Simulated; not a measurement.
SiHBr2ClO: single-point calculation

System: SiHBr2ClO, SMILES O[Si](Cl)(Br)Br.
Method: RHF-CCSD(T), frozen core/def2-TZVPP.

The geometry comes from this level: PBE0-D4/def2-TZVP.

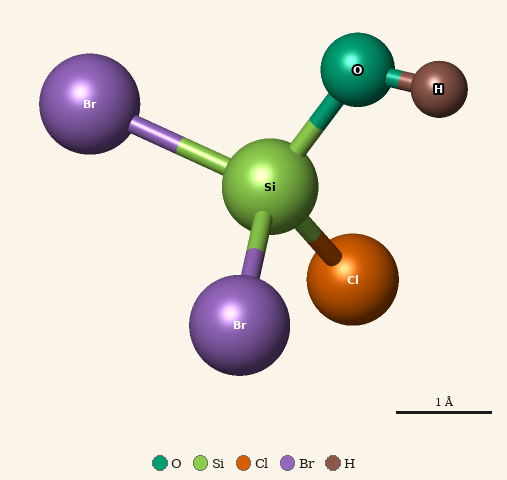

Fig. 1: The structure as given in the input (ball-and-stick view, seen at a tilt).

**Input**
```yaml
crystal:
  periodic: [false, false, false]
  atoms:
    - {symbol: O, position_ang: [-0.771812, 0.353932, 1.054196]}
    - {symbol: Si, position_ang: [0.194955, 0.064287, -0.211361]}
    - {symbol: Cl, position_ang: [1.885275, -0.909512, 0.363239]}
    - {symbol: Br, position_ang: [-0.824531, -1.184702, -1.709720]}
    - {symbol: Br, position_ang: [0.709491, 2.010675, -1.056783]}
    - {symbol: H, position_ang: [-1.151378, -0.398681, 1.514228]}
basis:
  gaussian: {orbitals: def2-TZVPP}
correlation: {method: ccsd_t}
output: {orbitals: {seedname: orbitals}}
```

**Log**
```
Functional definition: HF
  name "HF"
  cite "Fock, Z. Phys. 61, 126 (1930) doi:10.1007/BF01340294"
  parent pbe
  exchange = exact_x
  correlation = 0
1435 factors; integrals over basis functions are off by at most 8.5e-4 eV
mean field evaluation 1: about -162421.1014 eV, gradient 3.8e1 eV
mean field evaluation 2: about -162421.4162 eV, gradient 3.8e1 eV
mean field evaluation 4: about -162424.2386 eV, gradient 2.5e0 eV
mean field evaluation 8: about -162424.2878 eV, gradient 2.1e-1 eV
mean field evaluation 16: about -162421.1004 eV, gradient 3.8e1 eV
mean field -162424.28797006 eV, -5968.9824877631 hartree, gradient 3.9e-6 eV, S^2 0.000000; 0 other end points of the search recorded, 0 dependent functions left out
29 core orbitals not correlated: weight in the atoms' cores, before any rotation towards them, 1.000 or more for the frozen orbitals, at most 0.000 for the correlated occupied ones
reference -162424.28797006 eV, -5968.9824877631 hartree; 26, 26 occupied and 170, 170 virtual orbitals, 1435 factors
second order -29.62807549 eV of doubles, -0.00000000 eV of singles
cycle   1  -29.59385131 eV  change    3.4e-2 eV  update   1.0e-1
cycle   2  -30.20673246 eV  change   -6.1e-1 eV  update   2.7e-2
cycle   3  -30.31367640 eV  change   -1.1e-1 eV  update   1.3e-2
cycle   4  -30.29463437 eV  change    1.9e-2 eV  update   2.8e-3
cycle   5  -30.29439201 eV  change    2.4e-4 eV  update   1.2e-3
cycle   6  -30.29475052 eV  change   -3.6e-4 eV  update   3.2e-4
cycle   7  -30.29445460 eV  change    3.0e-4 eV  update   1.2e-4
cycle   8  -30.29444450 eV  change    1.0e-5 eV  update   2.9e-5
perturbative correction -1.15869364 eV, -0.0425812057 hartree
Total energy: -162455.74110820 eV, -5970.1383692700 hartree
```

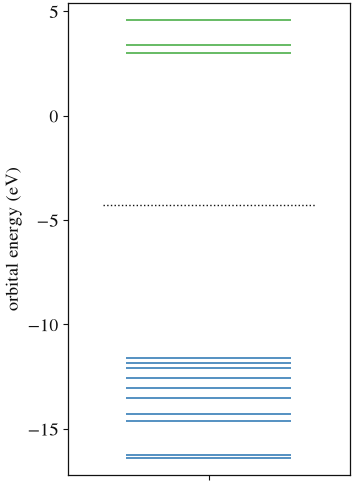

Fig. 2: Orbital energies near the frontier; the dotted line parts filled from empty levels, and levels within 0.02 eV of each other stand side by side. Highest filled −11.60 eV, lowest empty 3.02 eV, 14.62 eV apart.

**Summary**

- outcome: converged
- total energy: −162455.7411 eV
- mean-field energy: −162424.2880 eV
- CCSD correlation: −30.2944 eV
- (T) correction: −1.1587 eV
- T1 diagnostic: 0.008
- SCF solution under orbital rotations: stable
- HOMO: −11.60 eV
- LUMO: 3.02 eV
- hardware: 4 CPU threads, shared host
- wall time: 53 s (CPU time 3.4 min)
- peak memory: 4.1 GiB
